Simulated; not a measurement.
# V_Ga-H3 in GaP (F-43m), charge 0

Aim: the structure, spin and electronic states of V_Ga-H3 in GaP (F-43m) with charge 0. The model is a cell of 64 host atoms with 1 Ga taken out and 3 H put in.

Program: an electronic-structure code. Level of theory: plane-wave PAW DFT, PBE; relaxation and single points of a defect supercell. Results are calculated unless marked as measured.

### Step 1. Set-up

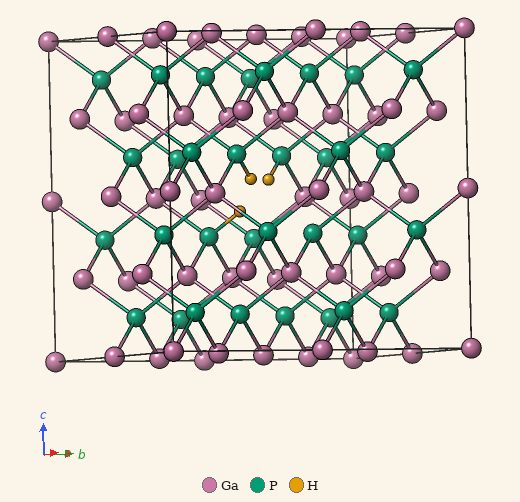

The starting structure, seen from a free direction (gallium pink, phosphorus teal, hydrogen orange). Bonds to atoms that aren't drawn are left out. Some periodic images of atoms are drawn too.

The cell holds 66 atoms: 31 Ga, 32 P and 3 H. Its edges and angles: a = 11.012 Å, b = 11.012 Å, c = 11.012 Å, α = 90.0°, β = 90.0°, γ = 90.0°. It derives from GaP (space group F-43m). Nearest the centre at fractional (0.500, 0.500, 0.500): H64 at 0.94 Å, H65 at 0.94 Å, H66 at 0.94 Å, P8 at 2.38 Å, P53 at 2.38 Å, P31 at 2.38 Å, P46 at 2.38 Å, Ga34 at 3.89 Å.

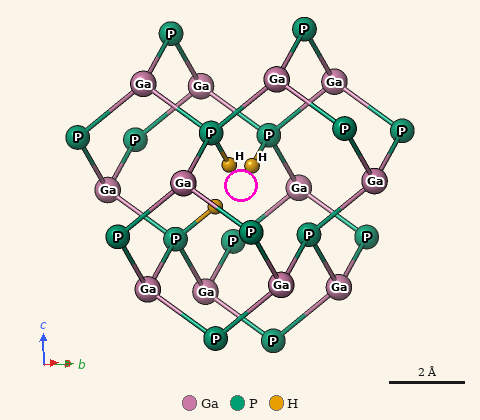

The atoms within 5 Å of the centre. A ring marks the centre wherever it is empty.

Screening for the image-charge correction: ε∞ = 10.63, ε0 = 12.86, from a response run on this crystal (DFPT, PBE) at that run's own cell.

The cell's shortest repeat is 11.0 Å.

### Step 2. Relaxation, PBE

Random displacements of about 0.05 Å break the site symmetry at the start, so that the relaxation can reach a distorted minimum if there is one. Forces are taken at the zone centre alone.

q0.relax_smeared/input.yaml reads:

```yaml
crystal:
  lattice:
    - [11.01196805, 0.0, 0.0]
    - [0.0, 0.0, -11.01196805]
    - [0.0, 11.01196805, 0.0]
  atoms:
    - { symbol: Ga, position: [0.0, 0.0, 0.0] }
    - { symbol: Ga, position: [0.0, 0.25, 0.25] }
    - { symbol: Ga, position: [0.25, 0.0, 0.25] }
    - { symbol: Ga, position: [0.25, 0.25, 0.0] }
    - { symbol: P, position: [0.125, 0.125, 0.375] }
    - { symbol: P, position: [0.125, 0.375, 0.125] }
    - { symbol: P, position: [0.375, 0.125, 0.125] }
    - { symbol: P, position: [0.375, 0.375, 0.375] }
    - { symbol: Ga, position: [0.0, 0.0, 0.5] }
    - { symbol: Ga, position: [0.0, 0.25, 0.75] }
    - { symbol: Ga, position: [0.25, 0.0, 0.75] }
    - { symbol: Ga, position: [0.25, 0.25, 0.5] }
    - { symbol: P, position: [0.125, 0.125, 0.875] }
    - { symbol: P, position: [0.125, 0.375, 0.625] }
    - { symbol: P, position: [0.375, 0.125, 0.625] }
    - { symbol: P, position: [0.375, 0.375, 0.875] }
    - { symbol: Ga, position: [0.0, 0.5, 0.0] }
    - { symbol: Ga, position: [0.0, 0.75, 0.25] }
    - { symbol: Ga, position: [0.25, 0.5, 0.25] }
    - { symbol: Ga, position: [0.25, 0.75, 0.0] }
    - { symbol: P, position: [0.125, 0.625, 0.375] }
    - { symbol: P, position: [0.125, 0.875, 0.125] }
    - { symbol: P, position: [0.375, 0.625, 0.125] }
    - { symbol: P, position: [0.375, 0.875, 0.375] }
    - { symbol: Ga, position: [0.0, 0.5, 0.5] }
    - { symbol: Ga, position: [0.0, 0.75, 0.75] }
    - { symbol: Ga, position: [0.25, 0.5, 0.75] }
    - { symbol: Ga, position: [0.25, 0.75, 0.5] }
    - { symbol: P, position: [0.125, 0.625, 0.875] }
    - { symbol: P, position: [0.125, 0.875, 0.625] }
    - { symbol: P, position: [0.375, 0.625, 0.625] }
    - { symbol: P, position: [0.375, 0.875, 0.875] }
    - { symbol: Ga, position: [0.5, 0.0, 0.0] }
    - { symbol: Ga, position: [0.5, 0.25, 0.25] }
    - { symbol: Ga, position: [0.75, 0.0, 0.25] }
    - { symbol: Ga, position: [0.75, 0.25, 0.0] }
    - { symbol: P, position: [0.625, 0.125, 0.375] }
    - { symbol: P, position: [0.625, 0.375, 0.125] }
    - { symbol: P, position: [0.875, 0.125, 0.125] }
    - { symbol: P, position: [0.875, 0.375, 0.375] }
    - { symbol: Ga, position: [0.5, 0.0, 0.5] }
    - { symbol: Ga, position: [0.5, 0.25, 0.75] }
    - { symbol: Ga, position: [0.75, 0.0, 0.75] }
    - { symbol: Ga, position: [0.75, 0.25, 0.5] }
    - { symbol: P, position: [0.625, 0.125, 0.875] }
    - { symbol: P, position: [0.625, 0.375, 0.625] }
    - { symbol: P, position: [0.875, 0.125, 0.625] }
    - { symbol: P, position: [0.875, 0.375, 0.875] }
    - { symbol: Ga, position: [0.5, 0.5, 0.0] }
    - { symbol: Ga, position: [0.5, 0.75, 0.25] }
    - { symbol: Ga, position: [0.75, 0.5, 0.25] }
    - { symbol: Ga, position: [0.75, 0.75, 0.0] }
    - { symbol: P, position: [0.625, 0.625, 0.375] }
    - { symbol: P, position: [0.625, 0.875, 0.125] }
    - { symbol: P, position: [0.875, 0.625, 0.125] }
    - { symbol: P, position: [0.875, 0.875, 0.375] }
    - { symbol: Ga, position: [0.5, 0.75, 0.75] }
    - { symbol: Ga, position: [0.75, 0.5, 0.75] }
    - { symbol: Ga, position: [0.75, 0.75, 0.5] }
    - { symbol: P, position: [0.625, 0.625, 0.875] }
    - { symbol: P, position: [0.625, 0.875, 0.625] }
    - { symbol: P, position: [0.875, 0.625, 0.625] }
    - { symbol: P, position: [0.875, 0.875, 0.875] }
    - { symbol: H, position: [0.450904, 0.450904, 0.450904] }
    - { symbol: H, position: [0.450904, 0.549096, 0.549096] }
    - { symbol: H, position: [0.549096, 0.450904, 0.549096] }
  host:
    repeats: [2, 2, 2]
    atoms:
      - { symbol: Ga, position: [0.0, 0.0, 0.0] }
      - { symbol: Ga, position: [0.0, 0.5, 0.5] }
      # ... 6 more atoms of the perfect host
basis:
  ecutwfc: 420
  xc_grid: 2
hamiltonian:
  xc: pbe
kpoints:
  mp_grid: { grid: [1, 1, 1] }
scf:
  occupations: { method: fermi_dirac, width: 0.01 }
  max_iter: 80
output:
  forces: true
  charged_corrections:
    epsilon: 10.63
    static_epsilon: 12.86
    defect_position: [0.5, 0.5, 0.5]
relax:
  f_tol: 0.01
  max_steps: 80
  random_displacement: { amplitude: 0.05, seed: 8816 }
checkpoint:
  write: "../q0.relax_smeared.run"
  compress: false
  write_wavefunctions: true
  write_every: 100000
```

The run is started by

```sh
dft run input.yaml --threads 4 --pin off --max-ram 7536MiB --backend cpu --events-out ev --progress --plain --runs-dir out
```

Numbers of over 12 decimals in the logs are rounded to 6 here.

Log:

```text
[... repeated set-up lines and file paths are left out, and long positions are rounded to six places ...]
Engine: dft, aarch64-unknown-linux-gnu
Pseudopotentials: kind: paw
Pseudopotential: Ga, paw, valence charge 13, recommended cutoff 420 eV (normal), Ga.paw
Pseudopotential: P, paw, valence charge 5, recommended cutoff 420 eV (normal), P.paw
Pseudopotential: H, paw, valence charge 1, recommended cutoff 420 eV (normal), H.paw
Functional definition: PBE
  parameter kappa = 0.804
  parameter beta = 0.066725
  exchange = pbe_x(kappa = kappa, mu = beta*pi^2/3)
  correlation = pbe_c(beta = beta)
Crystal: 66 atoms, lattice volume = 1335.349 Å³
Basis set: ecut = 420 eV, 26001 PW (Γ), exchange–correlation on 150×150×150 points (8 copies of the dense FFT grid, shifted against one another)
Bands: 349, of which v1, the nominal top of the filled ones, is band 283 counted from 1 (282 counted from 0)
Symmetry: 1 space group operations
k-points: 1
Non-local potential: Ga, projectors of the file, l = 0: 2, l = 1: 2, l = 2: 3, l = 3: 1
Non-local potential: P, projectors of the file, l = 0: 2, l = 1: 2, l = 2: 2
Non-local potential: H, projectors of the file, l = 0: 2, l = 1: 1
PAW form: soft (Blöchl's): semilocal exchange-correlation on the pseudo side does not see the compensation charge
PAW one-centre angular grid: Ga, 590 points (default); XC on 64 Gauss nodes
PAW one-centre angular grid: P, 110 points (default); XC on 64 Gauss nodes
PAW one-centre angular grid: H, 110 points (default); XC on 64 Gauss nodes
Initial density: superposition of atomic densities (neutral atoms: chi_scale 0, normalization atom), corrected by the library's trained network
Initial wavefunctions: pseudopotential atomic-orbital guess
Functional: x = pbe(κ = 0.804, μ = 0.219515), c = pbe(β = 0.066725)
SCF iter   1: F=—  HF=-141522.957634 eV  |F-HF|=—  |Δ(HF+E_count)|=         —  Δρ=2.03e-3  dr2=1.17e-1  ethr=1.77e-3  ⟨swp⟩=8.0  Hψ=1465  notcnv=0  defer=4
preconditioner: auto → Resta (q_TF=auto, 2.365 Å⁻¹)  ε∞=4.0  [insulator: Δε(μ)=1.248 eV  Ē_g=13.847 eV  σ=0.010 eV  W_gap=1.00  n_scr=304 (ndim 8)  ℏωp=24.2 eV  f_vac=0.016  D(μ)=0.00/eV (n_scr^D=0)  ε∞_Penn≈4.0]
SCF iter   2: F=—  HF=-141522.866264 eV  |F-HF|=—  |Δ(HF+E_count)|=   9.14e-2  Δρ=9.24e-4  dr2=2.16e-2  ethr=2.07e-5  ⟨swp⟩=3.0  Hψ=710  notcnv=0  defer=55
SCF iter   3: F=—  HF=-141522.863411 eV  |F-HF|=—  |Δ(HF+E_count)|=   2.85e-3  Δρ=5.54e-4  dr2=3.11e-3  ethr=3.81e-6  ⟨swp⟩=3.0  Hψ=589  notcnv=0  defer=55
SCF iter   4: F=—  HF=-141522.861438 eV  |F-HF|=—  |Δ(HF+E_count)|=   1.97e-3  Δρ=1.97e-4  dr2=5.58e-4  ethr=5.49e-7  ⟨swp⟩=2.0  Hψ=588  notcnv=0  defer=55
SCF iter   5: F=—  HF=-141522.860799 eV  |F-HF|=—  |Δ(HF+E_count)|=   6.39e-4  Δρ=5.05e-5  dr2=4.50e-5  ethr=9.85e-8  ⟨swp⟩=2.0  Hψ=422  notcnv=0  defer=55
SCF iter   6: F=—  HF=-141522.860822 eV  |F-HF|=—  |Δ(HF+E_count)|=   2.30e-5  Δρ=1.52e-5  dr2=4.50e-6  ethr=7.95e-9  ⟨swp⟩=4.0  Hψ=705  notcnv=0  defer=55
SCF iter   7: F=-141522.860825 eV  HF=-141522.860825 eV  |F-HF|=3.58e-7  |Δ(HF+E_count)|=   3.48e-6  Δρ=6.26e-6  dr2=9.37e-7  ethr=4.42e-10  ⟨swp⟩=5.0  Hψ=1203  notcnv=0
SCF 1 converged in 7 iterations: F = -141522.860825 eV  dr2 = 9.37e-7
  greatest PAW one-centre occupation: 0.995 electrons in one spin orbital (limit 2), on the Ga atom at site 49 (counted from 0), in its partial waves of l = 2
relax step   1: F+E_penalty+E_count = -141522.86082511 eV  Δ(F+E_penalty+E_count) = +0.000e0 eV  max|allowed force component| = 1.059e0 eV/Å  Δτ_max = 0.0000 Å  (7 SCF iters, dr2 threshold 2.50e-6 eV, accepted)
[... the SCF cycles and remarks between the steps are left out from here to the last step ...]
relax step   2: F+E_penalty+E_count = -141524.13601680 eV  Δ(F+E_penalty+E_count) = -1.275e0 eV  max|allowed force component| = 3.481e-1 eV/Å  Δτ_max = 0.1949 Å  (6 SCF iters, dr2 threshold 7.01e-5 eV, accepted)
relax step   3: F+E_penalty+E_count = -141524.36194249 eV  Δ(F+E_penalty+E_count) = -2.259e-1 eV  max|allowed force component| = 8.154e-2 eV/Å  Δτ_max = 0.1013 Å  (6 SCF iters, dr2 threshold 7.57e-6 eV, accepted)
relax step   4: F+E_penalty+E_count = -141524.37185248 eV  Δ(F+E_penalty+E_count) = -9.910e-3 eV  max|allowed force component| = 1.487e-1 eV/Å  Δτ_max = 0.0564 Å  (6 SCF iters, dr2 threshold 4.16e-7 eV, accepted)
relax step   5: F+E_penalty+E_count = -141524.38226044 eV  Δ(F+E_penalty+E_count) = -1.041e-2 eV  max|allowed force component| = 1.406e-2 eV/Å  Δτ_max = 0.0215 Å  (6 SCF iters, dr2 threshold 1.38e-6 eV, accepted)
SCF iter   1: F=—  HF=-141524.383441 eV  |F-HF|=—  |Δ(HF+E_count)|=         —  Δρ=2.52e-4  dr2=4.31e-4  ethr=6.14e-7  ⟨swp⟩=5.0  Hψ=872  notcnv=0  defer=55
SCF iter   2: F=—  HF=-141524.383392 eV  |F-HF|=—  |Δ(HF+E_count)|=   4.86e-5  Δρ=1.31e-4  dr2=1.06e-4  ethr=7.61e-8  ⟨swp⟩=2.0  Hψ=485  notcnv=0  defer=55
SCF iter   3: F=—  HF=-141524.383384 eV  |F-HF|=—  |Δ(HF+E_count)|=   8.02e-6  Δρ=1.44e-5  dr2=2.45e-6  ethr=1.88e-8  ⟨swp⟩=2.0  Hψ=422  notcnv=0  defer=55
SCF iter   4: F=—  HF=-141524.382606 eV  |F-HF|=—  |Δ(HF+E_count)|=   7.78e-4  Δρ=5.93e-6  dr2=4.17e-7  ethr=4.32e-10  ⟨swp⟩=3.0  Hψ=646  notcnv=0  defer=55
SCF iter   5: F=-141524.382606 eV  HF=-141524.382606 eV  |F-HF|=2.08e-8  |Δ(HF+E_count)|=   1.92e-7  Δρ=2.26e-6  dr2=7.74e-8  ethr=1.77e-11  ⟨swp⟩=5.0  Hψ=1467  notcnv=0
SCF 6 converged in 5 iterations: F = -141524.382606 eV  dr2 = 7.74e-8
relax step   6: F+E_penalty+E_count = -141524.38260570 eV  Δ(F+E_penalty+E_count) = -3.453e-4 eV  max|allowed force component| = 4.128e-3 eV/Å  Δτ_max = 0.0066 Å  (5 SCF iters, accepted)
NSCF: frozen V_eff on 1 k-points
the band table was solved once a step of the walk had ended and its energy, with any forces and stress, was formed, with the checks that follow a solve (1434 applications of the Hamiltonian). They found nothing against the state; [...]
SCF converged after 5 iterations
Free energy (F): -141524.382606 eV
Harris-Foulkes:  -141524.382606 eV  (|F-HF|=2.08e-8)
Internal energy: -141524.382606 eV  (E = F + TS)
E sigma→0 (E₀):  -141524.382606 eV
Fermi energy:    7.389438 eV
--- Per-component energies (eV) ---
  E_band       = -2042.938318
  E_kinetic    = 5876.469224
  E_local      = -70086.253067  (includes V_loc(G=0)·N_el)
  E_nonlocal   = 14271.268370
  E_hartree    = 32347.315088
  E_xc         = -4130.064618
  E_vxc        = -3769.122815  (∫ρ·V_xc dr)
  E_paw        = -79898.171407  (= ΣΔE_a)
  E_vpaw       = -13029.926166  (= ΣTr[D̂ρ^β])
  E_aug_tail   = -0.006745  (compensation charges beyond the density's cutoff)
  E_ewald      = -39904.939450
  E_smearing   = -0.000000  (= −TS)
  E_closure    = 0.000000  (closes the sum)
  Σ components = -141524.382606   (vs F -141524.382606, Δ=0.00e0)
--- Forces (eV/Å), atoms counted from 1 ---
  atom   1  Ga     0.00125963    -0.00149197    -0.00100871
  atom   2  Ga     0.00132759    -0.00150068    -0.00075416
  [... 5 atoms left out ...]
  atom   8  P     -0.00021604     0.00022486    -0.00007194
  [... 18 atoms left out ...]
  atom  27  Ga    -0.00103147     0.00138085    -0.00190279
  [... 3 atoms left out ...]
  atom  31  P     -0.00002572     0.00004541     0.00250764
  [... 10 atoms left out ...]
  atom  42  Ga     0.00198765     0.00055467     0.00057959
  [... 1 atom left out ...]
  atom  44  Ga     0.00064397     0.00160687    -0.00016191
  [... 1 atom left out ...]
  atom  46  P     -0.00111200     0.00059880     0.00056996
  [... 6 atoms left out ...]
  atom  53  P      0.00096222    -0.00235201    -0.00076179
  [... 10 atoms left out ...]
  atom  64  H     -0.00103518    -0.00261211     0.00165567
  atom  65  H     -0.00183772     0.00228524    -0.00376947
  atom  66  H      0.00394206     0.00136993     0.00086296
  max |Σ_I F_I| component: 1.48e-5 eV/Å
--- Band table (eV) ---
  k-point 0: bands = ["-8.0873", "-8.0872", "-8.0800", "-8.0747", [... 341 left out ...] "12.1716", "12.1777", "12.1778", "12.2236"]
--- Relaxed structure (6 steps of the walk, 6 accepted, 0 SCFs on fresh bases) ---
  F+E_penalty+E_count = -141524.38260570 eV   max|allowed force component| = 4.128e-3 eV/Å
  atoms:
    - { symbol: Ga, position: [0.000466, 0.000132, 1.6952749950704493e-5] }
    - { symbol: Ga, position: [-0.000171, 0.250951, 0.249839] }
    [... 5 atoms left out ...]
    - { symbol: P, position: [0.363567, 0.363250, 0.361727] }
    [... 18 atoms left out ...]
    - { symbol: Ga, position: [0.246891, 0.498540, 0.753578] }
    [... 3 atoms left out ...]
    - { symbol: P, position: [0.363596, 0.638426, 0.636864] }
    [... 10 atoms left out ...]
    - { symbol: Ga, position: [0.498896, 0.246498, 0.753634] }
    [... 1 atom left out ...]
    - { symbol: Ga, position: [0.755832, 0.247175, 0.497022] }
    [... 1 atom left out ...]
    - { symbol: P, position: [0.638715, 0.363243, 0.636894] }
    [... 6 atoms left out ...]
    - { symbol: P, position: [0.616045, 0.615679, 0.384429] }
    [... 10 atoms left out ...]
    - { symbol: H, position: [0.440610, 0.440340, 0.430010] }
    - { symbol: H, position: [0.440656, 0.570144, 0.559778] }
    - { symbol: H, position: [0.570312, 0.440232, 0.559861] }
```

Run time: 66 s. Hardware: 4 threads of Arm Neoverse V1, shared host; peak memory 1.6 GiB.

The steps of the relaxation:

| step | energy less that of the first step (eV) | largest force component (eV/Å) |
| --- | --- | --- |
| 1 | 0.0000 | 1.0592 |
| 2 | -1.2752 | 0.3481 |
| 3 | -1.5011 | 0.0815 |
| 4 | -1.5110 | 0.1487 |
| 5 | -1.5214 | 0.0141 |
| 6 | -1.5218 | 0.0041 |

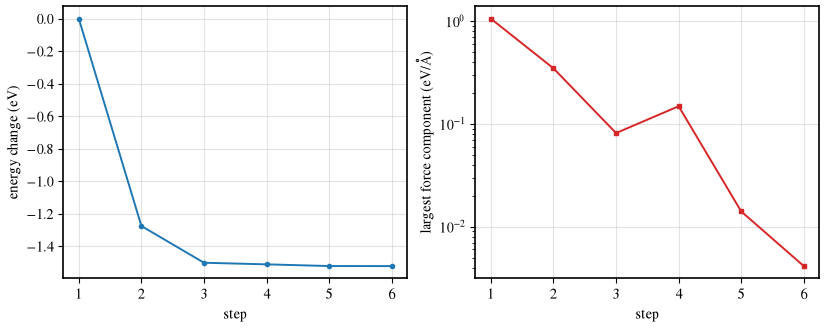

Energy and largest force along the relaxation.

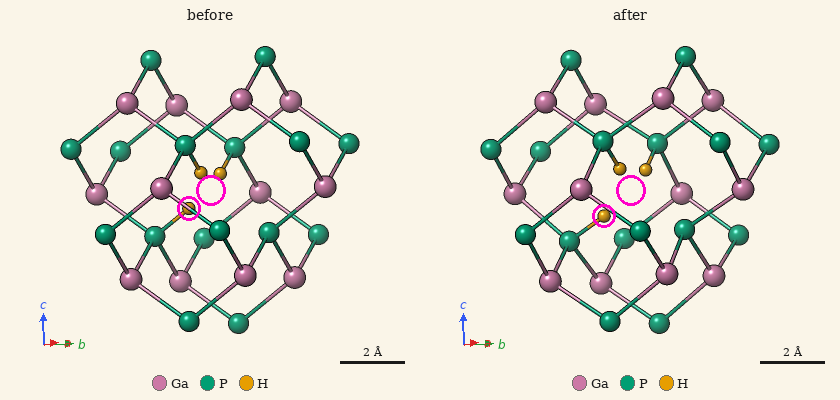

Before and after: the atoms that start within 5 Å of the centre. H64, which moves most, is ringed if it is among them. A ring with no atom in it marks the empty centre.

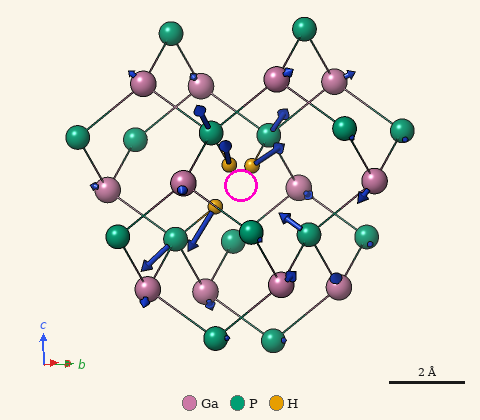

Displacements in the relaxation from the typed sites near the centre, exaggerated, the mean shift taken out; the longest in the cell stands for 0.28 Å. A ring marks the centre wherever it is empty.

The atoms that moved most (Å, from the sites as typed, ahead of the random displacement, the mean shift of all atoms taken out):

| atom | dx | dy | dz | length |
| --- | --- | --- | --- | --- |
| H64 | -0.116 | -0.232 | 0.116 | 0.284 |
| H65 | -0.116 | 0.116 | -0.232 | 0.284 |
| H66 | 0.231 | 0.116 | 0.117 | 0.284 |
| P8 | -0.129 | -0.148 | 0.129 | 0.235 |
| P31 | -0.129 | 0.129 | -0.149 | 0.235 |
| P46 | 0.148 | 0.129 | 0.129 | 0.235 |
| P53 | -0.102 | 0.102 | 0.102 | 0.176 |
| Ga59 | -0.051 | -0.083 | 0.051 | 0.110 |

The largest force component ends at 0.0041 eV/Å, within the tolerance of 0.01 eV/Å. The energy fell by 1.52 eV, counted from the randomly displaced start.

The atoms nearest to the centre after the run:

| atom | distance (Å) |
| --- | --- |
| H64 | 1.206 |
| H65 | 1.207 |
| H66 | 1.211 |
| P53 | 2.208 |
| P8 | 2.616 |
| P31 | 2.618 |
| P46 | 2.622 |
| Ga50 | 3.820 |
| Ga51 | 3.823 |
| Ga59 | 3.823 |

Neighbours of the added atoms: H64: P8 1.42, H66 2.02, H65 2.02 Å; H65: P31 1.42, H66 2.02, H64 2.02 Å; H66: P46 1.42, H64 2.02, H65 2.02 Å.

(Part 1 of 2 ends here.)

[Logs are printed without paths, hosts, clocks, repeated set-up lines and the standing remarks that a program may print on its own settings, such as how far it seeks lower states.]

[Hosts, paths, dates, database ids (printed as entryN), source tags and the programs' standing remarks are cut or masked in the printed files.]

[A defect's name tells the site on which it was built; relaxed atoms can leave that site.]

[For some hosts the program warned that the k-mesh of the response run may be too coarse for force constants and the static dielectric constant; such warnings are not shown here.]
